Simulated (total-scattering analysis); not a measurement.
# Which pairs make the peaks of G(r)? The case of glassy 40SiO₂–35Al₂O₃–25Li₂O (mol %)

603 atoms of glassy 40SiO₂–35Al₂O₃–25Li₂O (mol %) at 300 K were simulated by classical molecular dynamics, Morse and Coulomb pair potential with partial charges (Pedone, Malavasi, Menziani, Cormack and Segre, J. Phys. Chem. B 110, 11780 (2006)). The density is 2.76 g/cm³. All curves are averages over 8.0 ps. How it was made: 603 atoms placed at random at 2.4 g/cm³, melted at 3500 K for 8 ps, cooled at 200 K/ps. So fast a quench leaves no time for crystals.

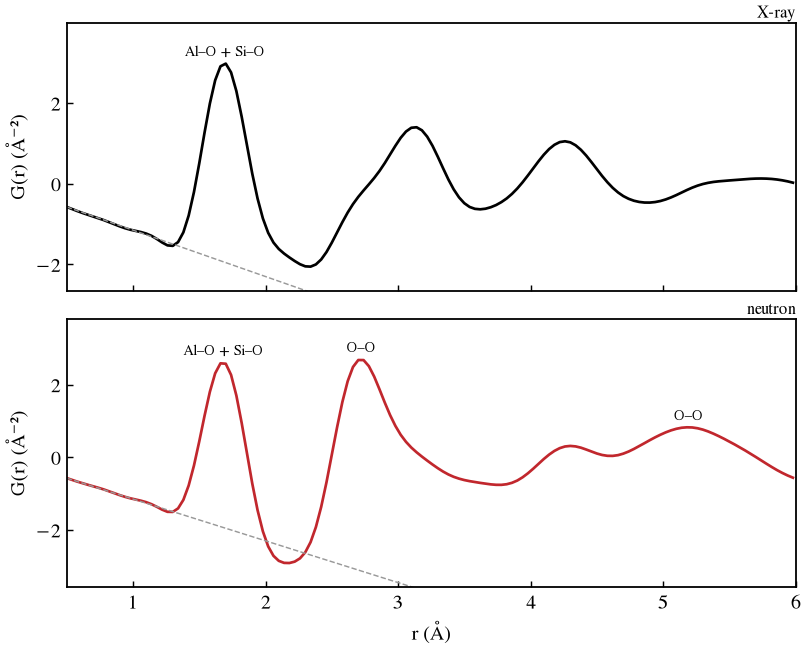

In the X-ray curve the peak at 1.69 Å comes mainly from Al–O and Si–O pairs together. In the neutron curve the peak at 1.68 Å comes mainly from Al–O and Si–O pairs together, that at 2.72 Å from O–O pairs and that at 5.19 Å from O–O pairs. Li–O has 5 % of the weight for X-rays at Q = 0 and −10 % for neutrons. The dashed line is −4πρ₀r, with 0.0916 atoms per Å³; G(r) runs along it at small r, where there are no pairs. The curves include the broadening of a measurement up to Q = 18 Å⁻¹ with a Lorch window.

Cost of the run (LAMMPS, dynamics of 19601 steps in all, Li82Al114Si65O342, 603 atoms): 63 s of wall time on 1 thread of Arm Neoverse V1, shared host.
